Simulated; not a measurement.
# SiC (P6_3mc) under uniaxial strain along c, part 3 of 3

Aim: how do the optical modes of SiC (P6_3mc) shift and split under this strain?

DFT LDA, scalar-relativistic, plane waves, PAW; PAW set soft_1.

So far, mean high-frequency dielectric constant: step 4 (modes at rest) 7.06.

## 6. Modes of this member: uniaxial strain of +4 % along c

The zone-centre modes follow for uniaxial strain of +4 % along c, with the response to a field.

Input file input.yaml:

```yaml
crystal:
  lattice:
    - [3.0489845477, 0.0, 0.0]
    - [-1.5244922739, 2.6404980741, 0.0]
    - [0.0, 0.0, 10.4126766884]
  atoms:
    - { symbol: C, position: [0.6666666662, 0.3333333338, 0.7506620989] }
    - { symbol: C, position: [0.3333333338, 0.6666666662, 0.2506620989] }
    - { symbol: C, position: [-1.7e-09, 1.7e-09, 0.501198872] }
    - { symbol: C, position: [1.7e-09, -1.7e-09, 0.001198872] }
    - { symbol: Si, position: [0.6666666684, 0.3333333316, 0.9371269172] }
    - { symbol: Si, position: [0.3333333316, 0.6666666684, 0.4371269172] }
    - { symbol: Si, position: [-9.0e-10, 9.0e-10, 0.6870111118] }
    - { symbol: Si, position: [9.0e-10, -9.0e-10, 0.1870111118] }
kpoints:
  mp_grid: { grid: [9, 9, 4] }
hamiltonian:
  xc: lda
  pseudopotentials: { kind: paw, paw: { folder: soft_1 }, xc_functional: pbe }
scf:
  occupations: { method: fixed }
output:
  eigenvalues: true
phonons:
  method: dfpt
  dielectric: true
  rigid_motions: translations
```

Run with:

```console
$ dft run input.yaml --threads 8 --pin off --max-ram 16384MiB --backend cpu --events-out ev --progress --plain --runs-dir out
```

Numbers of over 12 decimals in the logs are rounded to 6 here.

Output:

```text
[...]
Crystal: 8 atoms, lattice volume = 83.831 Å³
Basis set: ecut = 420 eV, 1619 PW (Γ), exchange–correlation on 48×48×144 points (8 copies of the dense FFT grid, shifted against one another)
Bands: 24, of which v1, the nominal top of the filled ones, is band 16 counted from 1 (15 counted from 0)
Symmetry: 12 space group operations
k-points: 95 of 324 (irreducible under 2 space group operations, time reversal used)
[...]
SCF iter   1: F=—  HF=-3414.643220 eV  |F-HF|=—  |Δ(HF+E_count)|=         —  Δρ=1.35e-1  dr2=1.88e1  ethr=3.10e-3  ⟨swp⟩=5.0  Hψ=10626  notcnv=0  defer=496
[...]
SCF iter  10: F=-3408.617969 eV  HF=-3408.617969 eV  |F-HF|=1.05e-11  |Δ(HF+E_count)|=  3.01e-10  Δρ=5.16e-7  dr2=7.45e-11  ethr=1.00e-12  ⟨swp⟩=14.9  Hψ=19545  notcnv=0
SCF 1 converged in 10 iterations: F = -3408.617969 eV  dr2 = 7.45e-11
[...]
Bands: 17, of which v1, the nominal top of the filled ones, is band 16 counted from 1 (15 counted from 0)
k-points: 60 of 400 (irreducible under 4 space group operations, time reversal used)
[...]
Eigensolver: Dense (60 Hₖ)
SCF iter   1: F=—  HF=-3408.608013 eV  |F-HF|=—  |Δ(HF+E_count)|=         —  Δρ=1.34e-4  dr2=3.67e-6  ethr=1.00e-1
[...]
SCF iter   3: F=-3408.608014 eV  HF=-3408.608014 eV  |F-HF|=4.44e-8  |Δ(HF+E_count)|=   2.81e-7  Δρ=5.46e-6  dr2=5.29e-8  ethr=2.50e-9
SCF 1 converged in 3 iterations: F = -3408.608014 eV  dr2 = 5.29e-8
[...]
SCF converged after 10 iterations
Free energy (F): -3408.617969 eV
[...]
Internal energy: -3408.617969 eV  (E = F + TS)
E sigma→0 (E₀):  -3408.617969 eV
Fermi energy:    9.272844 eV
[...]
--- Band table (eV; the first three rows and the last of 95) ---
  k-point 0: bands = [... 12 lower, 8.7692, 8.8336, 9.2728, 9.2728, 14.4983, 14.7771, 15.2091, 15.7388, ... 4 higher]
  k-point 1: bands = [... 12 lower, 8.9200, 8.9200, 9.2260, 9.2260, 14.7206, 14.9931, 15.0824, 15.8898, ... 4 higher]
  k-point 2: bands = [... 12 lower, 9.0977, 9.0977, 9.0977, 9.0977, 14.8899, 14.8899, 15.8112, 15.8112, ... 4 higher]
  k-point 94: bands = [... 12 lower, 5.9395, 5.9395, 7.6167, 7.6167, 13.2411, 13.2411, 14.1721, 14.1721, ... 4 higher]
[...]
ASR residual: 1.992e-4 → 0.000e0 eV/Å²; symmetrization residual: 1.378e-6 eV/Å²
[...]
ε∞ (high-frequency dielectric tensor):
        6.973160    -0.000000     0.000000
        0.000000     6.973160     0.000000
        0.000000    -0.000000     7.635369
  ε⁰ (static dielectric tensor: ions relaxed, cell fixed):
       10.191957    -0.000000     0.000000
        0.000000    10.191957    -0.000000
        0.000000    -0.000000    11.792086
  ε⁰ − ε∞ (ionic part):
        3.218797     0.000000     0.000000
        0.000000     3.218797    -0.000000
        0.000000    -0.000000     4.156717
[...]
Born effective charges Z* (e; rows j = field, columns β = displacement):
    site 0:
        -2.69105    0.00000   -0.00000
        -0.00000   -2.69105   -0.00000
         0.00000   -0.00000   -2.75009
    site 1:
        -2.69105   -0.00000    0.00000
        -0.00000   -2.69105    0.00000
        -0.00000    0.00000   -2.75009
    site 2:
        -2.65560   -0.00000    0.00000
        -0.00000   -2.65560   -0.00000
         0.00000   -0.00000   -2.81831
    site 3:
        -2.65560    0.00000   -0.00000
        -0.00000   -2.65560    0.00000
        -0.00000    0.00000   -2.81831
    site 4:
         2.66844    0.00000    0.00000
         0.00000    2.66844   -0.00000
        -0.00000    0.00000    2.68596
    site 5:
         2.66844    0.00000   -0.00000
         0.00000    2.66844   -0.00000
         0.00000    0.00000    2.68596
    site 6:
         2.67821   -0.00000    0.00000
         0.00000    2.67821   -0.00000
        -0.00000   -0.00000    2.88244
    site 7:
         2.67821   -0.00000    0.00000
         0.00000    2.67821    0.00000
        -0.00000    0.00000    2.88244
  Z* charge neutrality: 1.065e-2 e pre-enforcement
[...]
optical modes at Γ without the LO–TO term, one row a degenerate level:
      ω (cm⁻¹)  modes    IR ((D/Å)²/amu)
        190.61      2             0.0000
        195.99      2             0.0000
        259.12      2             0.0022
        366.30      1             0.0000
        372.15      1             0.0000
        561.05      1             0.0440
        721.55      1            84.7734
[...]
optical modes at Γ + LO–TO along q̂ = [1.0000, 0.0000, 0.0000]:
      ω (cm⁻¹)  modes    IR ((D/Å)²/amu)
[...]
optical modes at Γ + LO–TO along q̂ = [0.0000, 1.0000, 0.0000]:
      ω (cm⁻¹)  modes    IR ((D/Å)²/amu)
[...]
optical modes at Γ + LO–TO along q̂ = [0.0000, 0.0000, 1.0000]:
      ω (cm⁻¹)  modes    IR ((D/Å)²/amu)
[...]
259.12      2             0.0022
        366.30      1             0.0000
        372.15      1             0.0000
        561.10      1             0.0078
        752.50      2             0.1015
        765.37      2             0.0000
        771.36      2             0.0000
        783.35      1             0.0605
        787.25      2           156.6859
        853.01      1             0.0000
        861.29      1             0.0000
        896.91      1            85.0020
```

The job ended after 45 s (8 threads of Arm Neoverse V1, shared host; peak memory 1 GiB).

This step gave:

| Quantity | Value |
| --- | --- |
| sum-rule residual before enforcement | 1.99e-4 eV/Å² |
| miss of the charge sum rule | 0.01065 e |
| estimated error of the dielectric tensor | 0.02896 |
| estimated error of the Born charges | 0.01667 e |
| highest optical mode at the zone centre (no LO-TO term) | 861.3 cm⁻¹ |
| lowest optical zone-centre mode | 190.6 cm⁻¹ |
| mean high-frequency dielectric constant | 7.194 |
| largest Born charge (third of the trace) | 2.746 e |
| mean static dielectric constant | 10.73 |
| top of the zone-centre spectrum with the field | 951.7 cm⁻¹ |

Without the LO-TO term. Patterns of degenerate modes are one choice out of their space. Modes at Γ, with each element's share of the kinetic energy:

```csv
mode,frequency (cm⁻¹),symmetry,C %,Si %
1,0.0,acoustic,30,70
2,0.0,acoustic,30,70
3,0.0,acoustic,30,70
4,190.6,E2,28,72
5,190.6,E2,28,72
6,196.0,E2,28,72
7,196.0,E2,28,72
8,259.1,E1,26,74
9,259.1,E1,26,74
10,366.3,B1,25,75
11,372.1,B1,26,74
12,561.0,A1,4,96
13,721.5,A1,70,30
14,752.5,E1,74,26
15,752.5,E1,74,26
16,765.4,E2,72,28
17,765.4,E2,72,28
18,771.4,E2,73,27
19,771.4,E2,73,27
20,783.6,A1,95,5
21,787.2,E1,70,30
22,787.2,E1,70,30
23,853.0,B1,75,25
24,861.3,B1,75,25
```

Transverse modes. Infrared lines, with heights relative to the strongest:

| position (cm⁻¹) | label | relative intensity |
| --- | --- | --- |
| 191 | E2 | 0.0 |
| 196 | E2 | 0.0 |
| 259 | E1 | 0.0 |
| 366 | B1 | 0.0 |
| 372 | B1 | 0.0 |
| 561 | A1 | 0.0 |
| 722 | A1 | 54 |
| 752 | E1 | 0.1 |
| 765 | E2 | 0.0 |
| 771 | E2 | 0.0 |
| 784 | A1 | 0.2 |
| 787 | E1 | 100 |
| 853 | B1 | 0.0 |
| 861 | B1 | 0.0 |

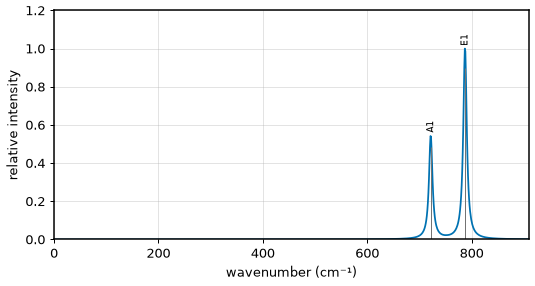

The infrared spectrum, broadened with Lorentzians of width 8 cm⁻¹; bars mark the lines.

Without the LO-TO term the lowest optical mode is real, 191 cm⁻¹, and the highest lies at 861.3 cm⁻¹.

## 7. A member of the series: uniaxial strain of -4 % along c

The cell takes a uniaxial strain of -4 % along c. The strained length and the angles are held, while the rest of the cell and the atoms relax.

Input file input.yaml:

```yaml
crystal:
  lattice:
    - [3.0685611213, 0.0, 0.0]
    - [-1.5342805607, 2.6574518841, 0.0]
    - [0.0, 0.0, 9.6117015588]
  atoms:
    - { symbol: C, position: [0.666666665, 0.333333335, 0.7486614943] }
    - { symbol: C, position: [0.333333335, 0.666666665, 0.2486614943] }
    - { symbol: C, position: [-2.6e-09, 2.6e-09, 0.4994392436] }
    - { symbol: C, position: [2.6e-09, -2.6e-09, -0.0005607564] }
    - { symbol: Si, position: [0.6666666687, 0.3333333313, 0.938807742] }
    - { symbol: Si, position: [0.3333333313, 0.6666666687, 0.438807742] }
    - { symbol: Si, position: [-2.0e-09, 2.0e-09, 0.6890905199] }
    - { symbol: Si, position: [2.0e-09, -2.0e-09, 0.1890905199] }
kpoints:
  mp_grid: { grid: [9, 9, 4] }
hamiltonian:
  xc: lda
  pseudopotentials: { kind: paw, paw: { folder: soft_1 }, xc_functional: pbe }
scf:
  occupations: { method: fixed }
output:
  forces: true
  stress: true
  eigenvalues: true
relax:
  adjacent_minimum: "off"
  f_tol: 0.001
  max_steps: 60
  cell: { stress_tol: 0.01, fix: [c, angles] }
```

Output:

```text
[...]
Crystal: 8 atoms, lattice volume = 78.379 Å³
Basis set: ecut = 420 eV, 1521 PW (Γ)
Bands: 24, of which v1, the nominal top of the filled ones, is band 16 counted from 1 (15 counted from 0)
Symmetry: 4 space group operations
k-points: 75 of 324 (time reversal used)
[...]
- { symbol: C, position: [-1.2929361576232745e-9, 1.2929361747032937e-9, 0.499020] }
    - { symbol: C, position: [1.2929361749217825e-9, -1.292936157841759e-9, -0.000979607] }
    - { symbol: Si, position: [0.666667, 0.333333, 0.939205] }
    - { symbol: Si, position: [0.333333, 0.666667, 0.439205] }
    - { symbol: Si, position: [-2.6611997666819277e-10, 2.661200137278635e-10, 0.689591] }
    - { symbol: Si, position: [2.661200134666404e-10, -2.661199764069707e-10, 0.189591] }
[key lines of the parts left out:]
SCF converged after 6 iterations
Free energy (F): -3408.596513 eV
Fermi energy:    10.266703 eV
P = ⅓ Tr σ = 7.7661 GPa (77.661 kbar)
```

It took 13 s on 8 threads; peak memory 0.47 GiB; 98 s of CPU time.

Step by step:

```
step  energy less that of the first step (eV)  largest force component (eV/Å)  pressure (GPa)  volume (Å³)
   1                                   0.0000                          0.1889            8.57        78.38
   2                                  -0.0021                          0.1127            8.04        78.52
   3                                  -0.0031                          0.0065            7.83        78.56
   4                                  -0.0030                          0.0016            7.74        78.59
   5                                  -0.0031                          0.0000            7.76        78.58
  6*                                  -0.0034                          0.0001            7.77        78.58
```

Relaxation steps marked * repeat the geometry before them on a plane-wave basis chosen anew for their cell, so energy and pressure can jump there.

| conventional cell, symmetrised | before | after | change |
| --- | --- | --- | --- |
| a (Å) | 3.069 | 3.073 | +0.1 % |
| b (Å) | 3.069 | 3.073 | +0.1 % |
| c (Å) | 9.612 | 9.612 | +0.0 % |
| volume (Å³/atom) | 9.80 | 9.82 | +0.3 % |

This step gave:

```yaml
pressure: 7.766 GPa
gap_on_the_k_mesh: 1.870 eV
volume_per_atom: 9.823 Å³
```

The largest force component left is 0.055 meV/Å.

## 8. Zone-centre modes of the member: uniaxial strain of -4 % along c

The zone-centre modes follow for uniaxial strain of -4 % along c, with the response to a field.

Input file input.yaml:

```yaml
crystal:
  lattice:
    - [3.0725300367, 0.0, 0.0]
    - [-1.5362650184, 2.6608890656, 0.0]
    - [0.0, 0.0, 9.6117015588]
  atoms:
    - { symbol: C, position: [0.6666666668, 0.3333333332, 0.7481827803] }
    - { symbol: C, position: [0.3333333332, 0.6666666668, 0.2481827803] }
    - { symbol: C, position: [-1.3e-09, 1.3e-09, 0.499020393] }
    - { symbol: C, position: [1.3e-09, -1.3e-09, -0.000979607] }
    - { symbol: Si, position: [0.666666668, 0.333333332, 0.9392045322] }
    - { symbol: Si, position: [0.333333332, 0.666666668, 0.4392045322] }
    - { symbol: Si, position: [-3.0e-10, 3.0e-10, 0.6895912943] }
    - { symbol: Si, position: [3.0e-10, -3.0e-10, 0.1895912943] }
kpoints:
  mp_grid: { grid: [9, 9, 4] }
hamiltonian:
  xc: lda
  pseudopotentials: { kind: paw, paw: { folder: soft_1 }, xc_functional: pbe }
scf:
  occupations: { method: fixed }
output:
  eigenvalues: true
phonons:
  method: dfpt
  dielectric: true
  rigid_motions: translations
```

Output:

```text
[...]
Crystal: 8 atoms, lattice volume = 78.582 Å³
Basis set: ecut = 420 eV, 1533 PW (Γ), exchange–correlation on 48×48×144 points (8 copies of the dense FFT grid, shifted against one another)
Bands: 24, of which v1, the nominal top of the filled ones, is band 16 counted from 1 (15 counted from 0)
Symmetry: 12 space group operations
k-points: 95 of 324 (irreducible under 2 space group operations, time reversal used)
[...]
ω (cm⁻¹)  modes    IR ((D/Å)²/amu)
[...]
optical modes at Γ + LO–TO along q̂ = [0.0000, 1.0000, 0.0000]:
      ω (cm⁻¹)  modes    IR ((D/Å)²/amu)
[...]
optical modes at Γ + LO–TO along q̂ = [0.0000, 0.0000, 1.0000]:
      ω (cm⁻¹)  modes    IR ((D/Å)²/amu)
[...]
903.17      1             0.0329
        969.38      1             0.0000
        978.73      1             0.0000
       1019.62      1            89.2824
[key lines of the parts left out:]
SCF converged after 10 iterations
Free energy (F): -3408.596514 eV
Fermi energy:    10.266703 eV
```

Elapsed: 43 s, on 8 threads; peak memory 1 GiB.

Numbers from this step:

* sum-rule residual before enforcement: 1.08e-4 eV/Å²
* miss of the charge sum rule: 0.008607 e
* estimated error of the dielectric tensor: 0.02481
* estimated error of the Born charges: 0.01630 e
* highest optical mode at the zone centre (no LO-TO term): 978.7 cm⁻¹
* lowest optical zone-centre mode: 190.8 cm⁻¹
* mean high-frequency dielectric constant: 7.007
* largest Born charge (third of the trace): 2.855 e
* mean static dielectric constant: 10.44
* top of the zone-centre spectrum with the field: 1020 cm⁻¹

Without the LO-TO term. Patterns of degenerate modes are one choice out of their space. Modes at Γ, with each element's share of the kinetic energy:

```csv
mode,frequency (cm⁻¹),symmetry,C %,Si %
1,0.0,acoustic,30,70
2,0.0,acoustic,30,70
3,0.0,acoustic,30,70
4,190.8,E2,28,72
5,190.8,E2,28,72
6,203.0,E2,27,73
7,203.0,E2,27,73
8,256.1,E1,26,74
9,256.1,E1,26,74
10,422.2,B1,23,77
11,434.6,B1,24,76
12,626.4,A1,2,98
13,796.2,E1,74,26
14,796.2,E1,74,26
15,798.2,E2,72,28
16,798.2,E2,72,28
17,809.0,E2,73,27
18,809.0,E2,73,27
19,813.6,E1,70,30
20,813.6,E1,70,30
21,834.5,A1,70,30
22,903.3,A1,98,2
23,969.4,B1,77,23
24,978.7,B1,77,23
```

Transverse modes. Lines of the infrared spectrum (strongest = 100):

| position (cm⁻¹) | label | relative intensity |
| --- | --- | --- |
| 191 | E2 | 0.0 |
| 203 | E2 | 0.0 |
| 256 | E1 | 0.0 |
| 422 | B1 | 0.0 |
| 435 | B1 | 0.0 |
| 626 | A1 | 0.3 |
| 796 | E1 | 0.0 |
| 798 | E2 | 0.0 |
| 809 | E2 | 0.0 |
| 814 | E1 | 100 |
| 834 | A1 | 54 |
| 903 | A1 | 0.1 |
| 969 | B1 | 0.0 |
| 979 | B1 | 0.0 |

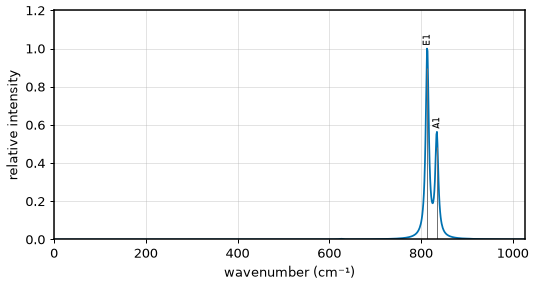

The infrared spectrum, broadened with Lorentzians of width 8 cm⁻¹; bars mark the lines.

Without the LO-TO term the lowest optical mode is real, 191 cm⁻¹, and the highest lies at 978.7 cm⁻¹.

## 9. The series together

The members are set side by side, also those not shown above.

Stress is positive in compression; energies are extrapolated to zero smearing, and E0 is that at rest; the axis is the direction of the strain; the edges not held and the atoms are relaxed in each cell. State of the crystal along the series:

```csv
strain (%),stress along the axis (GPa),free strain along a (%),free strain along b (%),E - E0 (meV/atom),gap on mesh (eV),ε∞ along the axis,"ε∞ across the axis, mean",ε0 along the axis,"ε0 across the axis, mean","largest Born charge in size, a third of the trace (e)","top mode with the field, highest of q along x, y and z (cm⁻¹)"
-4,23.28,0.4586,0.4586,29.2,1.87,7.057,6.982,10.56,10.38,2.855,1020
-3,17.29,0.3289,0.3289,16.28,2.026,7.089,6.97,10.61,10.35,2.837,1007
-2,11.39,0.2092,0.2092,7.162,2.172,7.133,6.961,10.7,10.32,2.821,993.3
-1,5.619,0.1009,0.1009,1.769,2.29,7.189,6.957,10.81,10.29,2.806,978.9
0,0.001912,0,0,0,2.297,7.256,6.955,10.95,10.27,2.792,971.9
1,-5.44,-0.08977,-0.08977,1.722,2.23,7.333,6.956,11.12,10.25,2.78,966.7
2,-10.68,-0.1727,-0.1727,6.82,2.162,7.422,6.96,11.31,10.23,2.768,961.6
3,-15.69,-0.2461,-0.2461,15.13,2.094,7.522,6.965,11.54,10.21,2.756,956.6
4,-20.45,-0.3112,-0.3112,26.52,2.027,7.635,6.973,11.79,10.19,2.746,951.7
```

Without the LO-TO term; optical modes are counted from below at rest and tracked from member to member by their patterns, and modes that stay within 0.3 cm⁻¹ of each other stand once; labels, where given, are those at rest; the 10 lowest of 14 levels; the edges not held and the atoms are relaxed in each cell. Optical modes along the series:

| strain (%) | optical mode 1 E2 (cm⁻¹) | optical mode 2 E2 (cm⁻¹) | optical mode 3 E1 (cm⁻¹) | optical mode 4 B1 (cm⁻¹) | optical mode 5 B1 (cm⁻¹) | optical mode 6 A1 (cm⁻¹) | optical mode 7 E1 (cm⁻¹) | optical mode 8 E2 (cm⁻¹) | optical mode 9 A1 (cm⁻¹) | optical mode 10 E2 (cm⁻¹) |
| --- | --- | --- | --- | --- | --- | --- | --- | --- | --- | --- |
| -4 | 190.8 | 203 | 256.1 | 422.2 | 434.6 | 626.4 | 796.2 | 798.2 | 834.5 | 809 |
| -3 | 191.1 | 202 | 256.8 | 417.7 | 428.8 | 624 | 790.3 | 794 | 823.4 | 803.9 |
| -2 | 191.4 | 201.1 | 257.5 | 412.6 | 422.5 | 620.1 | 784.4 | 789.6 | 811.3 | 798.8 |
| -1 | 191.5 | 200.3 | 258.1 | 406.7 | 415.6 | 614.7 | 778.5 | 785.2 | 798.2 | 793.8 |
| 0 | 191.5 | 199.4 | 258.6 | 400.1 | 408.2 | 607.6 | 772.8 | 780.9 | 784.4 | 788.8 |
| 1 | 191.5 | 198.6 | 258.9 | 392.8 | 400.1 | 598.8 | 767.2 | 776.6 | 769.6 | 784 |
| 2 | 191.3 | 197.8 | 259.1 | 384.7 | 391.5 | 588.1 | 762 | 772.6 | 754.2 | 779.5 |
| 3 | 191 | 196.9 | 259.2 | 375.9 | 382.1 | 575.6 | 757 | 768.8 | 738.2 | 775.3 |
| 4 | 190.6 | 196 | 259.1 | 366.3 | 372.1 | 561 | 752.5 | 765.4 | 721.5 | 771.4 |

Value and slope at zero strain of a cubic (a lower polynomial where under five rows exist) through the rows within 2 % of rest. Slopes at rest:

| mode | frequency (cm⁻¹) | shift per percent of strain (cm⁻¹) | shift per GPa of compressive stress (cm⁻¹) |
| --- | --- | --- | --- |
| optical mode 1 E2 | 191.5 | -0.01 | 0 |
| optical mode 2 E2 | 199.4 | -0.83 | 0.15 |
| optical mode 3 E1 | 258.6 | 0.43 | -0.08 |
| optical mode 4 B1 | 400.1 | -6.96 | 1.26 |
| optical mode 5 B1 | 408.2 | -7.74 | 1.4 |
| optical mode 6 A1 | 607.6 | -7.93 | 1.43 |
| optical mode 7 E1 | 772.7 | -5.65 | 1.02 |
| optical mode 8 E2 | 780.8 | -4.3 | 0.78 |
| optical mode 9 A1 | 784.3 | -14.31 | 2.59 |
| optical mode 10 E2 | 788.8 | -4.86 | 0.88 |
| optical mode 11 E1 | 799.9 | -3.45 | 0.62 |
| optical mode 12 A1 | 840.2 | -15.41 | 2.79 |
| optical mode 13 B1 | 914.4 | -14.72 | 2.66 |
| optical mode 14 B1 | 923.5 | -14.92 | 2.7 |

## 10. Results

```json
{"members": "9", "highest optical mode at the zone centre (no LO-TO term), at rest": "923.5 cm⁻¹", "Young’s modulus along c": "553 GPa", "optical mode 11 E1, shift per percent": "-3.45 cm⁻¹", "optical mode 12 A1, shift per percent": "-15.41 cm⁻¹", "optical mode 13 B1, shift per percent": "-14.72 cm⁻¹", "optical mode 14 B1, shift per percent": "-14.92 cm⁻¹"}
```

The stress changes by 5.53 GPa for each percent, a Young’s modulus of 553 GPa along c. For each percent the free edge responds with -0.10 %. Within 2 % of rest optical mode 1 E2 and optical mode 6 A1 bend away from a straight line, so a single slope holds only near rest. The fastest shift in the table of slopes is -15.4 cm⁻¹ for each percent (optical mode 12 A1), or 2.8 cm⁻¹ for each GPa of compressive stress. For small strain, the measured shift of a line that Raman or infrared light can see, divided by its slope, estimates the stress, if the state of stress is of this kind. For infrared-active modes these slopes hold for the transverse lines; longitudinal ones carry the field and shift otherwise. These are harmonic frequencies at zero temperature: anharmonic shifts, linewidths and thermal expansion are left out. The PAW files were made for PBE; the program adapts parts of them to the functional of the run, but their partial waves stay those of PBE, an approximation that was not tested in this session. Only the zone centre was solved, so an instability at another wavevector cannot show here.

[Logs are printed without paths, hosts, clocks, repeated set-up lines and the standing remarks that a program may print on its own settings, such as how far it seeks lower states.]

[Hosts, paths, dates, database ids (printed as entryN), source tags and the programs' standing remarks are cut or masked in the printed files.]
